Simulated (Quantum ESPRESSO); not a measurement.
# Te2Pt (Moncheite): phonons by level of theory, part 2 of 2

Wanted: the same phonon run on Te2Pt (Moncheite) at several levels.

Quantum ESPRESSO 7.5; DFT LDA, scalar-relativistic, plane waves, GBRV ultrasoft pseudopotentials.

So far, frequency from the forces (cm⁻¹): step 11 (check by a frozen phonon, PBE, GBRV ultrasoft) 165; step 12 (mode 4) 100.

The database entry behind the starting cell differs from later determinations by our own check (about 0.4 % short, ideal inner coordinate), so it need not match the best structure at ambient conditions.

## 15. Linear response at Γ, PBEsol, GBRV ultrasoft

It starts from a fresh copy of the ground state of step 14.

Input file ph.in:

```
phonons
&INPUTPH
  prefix       = 'x'
  outdir       = './tmp'
  fildyn       = 'g.dyn'
  tr2_ph       = 1.0d-18
  alpha_mix(1) = 0.4
  nmix_ph      = 8
/
0.000000000000 0.000000000000 0.000000000000
```

Started as:

```bash
$ OMP_NUM_THREADS=1 mpirun -n 4 ph.x -nk 4 -in ph.in > ph.out
```

It took 8.9 min on 4 MPI ranks of Arm Neoverse V2, shared host; 35 min of CPU time.

This step gave:

```
largest acoustic frequency at the zone centre before the sum rule : -8.11 cm⁻¹
highest optical zone-centre mode (no LO-TO term)                  : 173.3 cm⁻¹
lowest optical zone-centre mode                                   : 106.8 cm⁻¹
```

The acoustic modes at Γ come out as far as 8.1 cm⁻¹ from zero, where they should vanish, a small numerical error.

## 16. Modes with the sum rule, PBEsol, GBRV ultrasoft

Input file dynmat.in:

```
&INPUT
  fildyn = 'g.dyn'
  asr    = 'crystal'
  fileig = 'dynmat.eig'
/
```

Started as:

```bash
$ dynmat.x -in dynmat.in > dynmat.out
```

Elapsed: 0.47 s, on 1 thread.

Read from the output:

```yaml
highest_optical_zone_centre_mode_no_lo_to_term: 173.2 cm⁻¹
```

Unit eigenvectors of the mass-weighted matrix after the sum rule; no LO-TO term. The modes at Γ (shares of kinetic energy by element, %):

```tsv
mode	frequency (cm⁻¹)	symmetry	Te %	Pt %
1	0.0	acoustic	57	43
2	0.0	acoustic	57	43
3	0.0	acoustic	57	43
4	106.8	Eg	100	0
5	106.8	Eg	100	0
6	153.5	A1g	100	0
7	163.2	A2u	43	57
8	173.2	Eu	43	57
9	173.2	Eu	43	57
```

With PBEsol and GBRV ultrasoft the highest optical mode lies at 173 cm⁻¹, -2.1 % from the first level, in a cell 1.9 % larger.

## 17. A frozen mode, PBEsol, GBRV ultrasoft

Input file frozen.in:

```
&CONTROL
  calculation = 'scf'
  prefix      = 'x'
  outdir      = './tmp'
  pseudo_dir  = './pseudo'
  tprnfor     = .true.
/
&SYSTEM
  ibrav       = 4
  celldm(1)   = 7.66433086
  celldm(3)   = 1.26017783
  nat         = 3
  ntyp        = 2
  ecutwfc     = 40.0
  ecutrho     = 240.0
  occupations = 'smearing'
  smearing    = 'mv'
  degauss     = 0.02
/
&ELECTRONS
  conv_thr         = 1.0d-11
  mixing_beta      = 0.7
  electron_maxstep = 100
/
ATOMIC_SPECIES
 Te    127.6000  Te.upf
 Pt    195.0840  Pt.upf
ATOMIC_POSITIONS crystal
 Te     0.331067796   0.663401789   0.265198048
 Te     0.664401129   0.330068455   0.734801952
 Pt     0.002963474   0.004270564   0.000000000
K_POINTS automatic
 12 12 8 0 0 0
```

Started as:

```bash
$ OMP_NUM_THREADS=1 mpirun -n 4 pw.x -nk 4 -in frozen.in > frozen.out
```

Run time: 77 s. Hardware: 4 MPI ranks.

Read from the output:

* frequency from the forces: 173.6 cm⁻¹
* frequency from linear response: 173.2 cm⁻¹

The forces give 173.6 cm⁻¹ against 173.2 cm⁻¹ from linear response after the sum rule.

## 18. Check by a frozen phonon, PBEsol, GBRV ultrasoft

frozen.in: that of step 17 with these lines changed.

```diff
@@ -28,5 +28,5 @@
 ATOMIC_POSITIONS crystal
- Te     0.331067796   0.663401789   0.265198048
- Te     0.664401129   0.330068455   0.734801952
- Pt     0.002963474   0.004270564   0.000000000
+ Te     0.338831691   0.670266548   0.265198048
+ Te     0.661168309   0.329733452   0.734801952
+ Pt     0.000000000   0.000000000   0.000000000
 K_POINTS automatic
```

Wall time 72 s (4 MPI ranks).

Numbers from this step:

- frequency from the forces: 108.1 cm⁻¹
- frequency from linear response: 106.8 cm⁻¹

The forces give 108.1 cm⁻¹ against 106.8 cm⁻¹ from linear response after the sum rule.

## 19. The ladder

Crystal sum rule. Levels:

```tsv
functional	potentials	ecutwfc (Ry)	k mesh	volume (Å³/atom)	pressure (GPa)	gap (eV)	optical mode 1 (cm⁻¹)	optical mode 2 (cm⁻¹)	optical mode 3 (cm⁻¹)	optical mode 4 (cm⁻¹)	optical mode 5 (cm⁻¹)	optical mode 6 (cm⁻¹)	mean ε∞	CPU time (s)
LDA	GBRV ultrasoft	40	12x12x8	23.82	-0.16	0	109.4	109.4	157.8	166.4	176.8	176.8	–	2130
PBE	GBRV ultrasoft	40	12x12x8	25.82	-0.1	0	101.3	101.3	142.4	158.2	164.7	164.7	–	2371
PBEsol	GBRV ultrasoft	40	12x12x8	24.27	-0.15	0	106.8	106.8	153.5	163.2	173.2	173.2	–	2214
```

## 20. What came out

```json
{"space group after relaxation": "P-3m1", "volume per atom": "23.8 Å³", "highest optical zone-centre mode (no LO-TO term)": "176.8 cm⁻¹", "lowest optical zone-centre mode": "109.4 cm⁻¹", "imaginary optical modes at the zone centre, first level (no q mesh in this session)": "none", "highest listed optical mode, LDA with GBRV ultrasoft": "176.8 cm⁻¹", "highest listed optical mode, PBE with GBRV ultrasoft": "164.7 cm⁻¹", "highest listed optical mode, PBEsol with GBRV ultrasoft": "173.2 cm⁻¹"}
```

Counted from their means, the levels span 8.1 % in volume and 7.1 % in the highest listed mode. Levels with a larger cell give a softer mode. At the LDA level the optical modes of Te2Pt (Moncheite) at the zone centre run from 109 to 177 cm⁻¹. Of the 6 optical modes, 3 are Raman active alone and 3 are infrared active alone; inversion symmetry keeps the two sets apart. These are harmonic frequencies at zero temperature: anharmonic shifts and linewidths and thermal expansion are left out. Spin-orbit coupling is left out, which can matter for the heavy elements here. In a metal the frequencies hang on the k mesh and the smearing, most of all near Kohn anomalies.

Comparison with the measured values:

```
              quantity  measured  LDA GBRV ultrasoft, Quantum ESPRESSO  PBE GBRV ultrasoft, Quantum ESPRESSO  PBEsol GBRV ultrasoft, Quantum ESPRESSO
lattice constant a (Å)    4.0257                        4.033 (+0.2 %)                        4.103 (+1.9 %)                           4.056 (+0.7 %)
lattice constant c (Å)    5.2235                        5.074 (-2.9 %)                        5.313 (+1.7 %)                           5.111 (-2.2 %)
 Raman mode, Eg (cm⁻¹)       110                          109 (-0.5 %)                          101 (-7.9 %)                             107 (-2.9 %)
Raman mode, A1g (cm⁻¹)       157                          158 (+0.5 %)                          142 (-9.3 %)                             154 (-2.2 %)
```

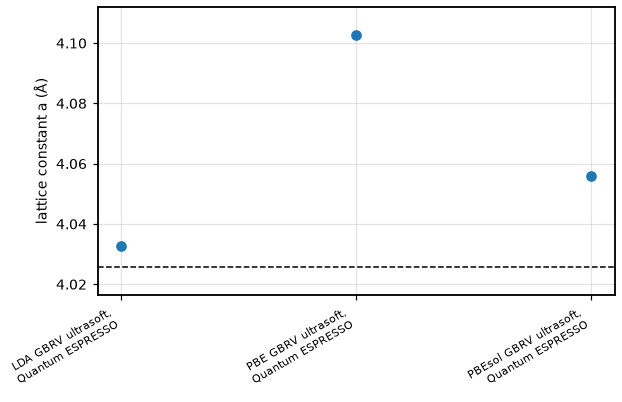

The lattice constant a by level; the dashed line is the measured value.

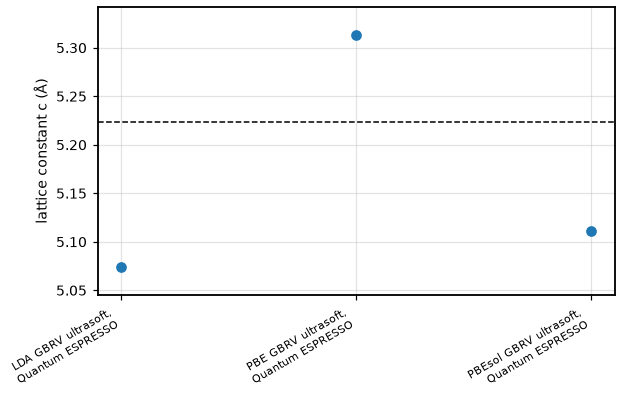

The lattice constant c by level; the dashed line is the measured value.

Measured values from arxiv:1807.08227 (2018) and pmc:5557853 (2017).

**Verdict.** The lattice constant a is off by +0.2 % at LDA GBRV ultrasoft, Quantum ESPRESSO: good agreement. The lattice constant c is off by -2.9 % at LDA GBRV ultrasoft, Quantum ESPRESSO: a clear miss. Of the levels listed, nearest comes PBE GBRV ultrasoft, Quantum ESPRESSO (+1.7 %). The Raman mode is off by -0.5 % at LDA GBRV ultrasoft, Quantum ESPRESSO: good agreement. The Raman mode is off by +0.5 % at LDA GBRV ultrasoft, Quantum ESPRESSO: good agreement. The grades are ours: good and fair within 0.7 and 1.5 % for the lattice constant a, 0.8 and 2 % for the lattice constant c and 3 and 7 % for the Raman mode. Zero-point motion and thermal expansion are not in the computed lattice constants and Raman mode.

[Host names and launcher messages were left out of these logs when they were recorded.]

[Logs are printed without paths, hosts, clocks, repeated set-up lines and the standing remarks that a program may print on its own settings, such as how far it seeks lower states.]

[Hosts, paths, dates, database ids (printed as entryN), source tags and the programs' standing remarks are cut or masked in the printed files.]
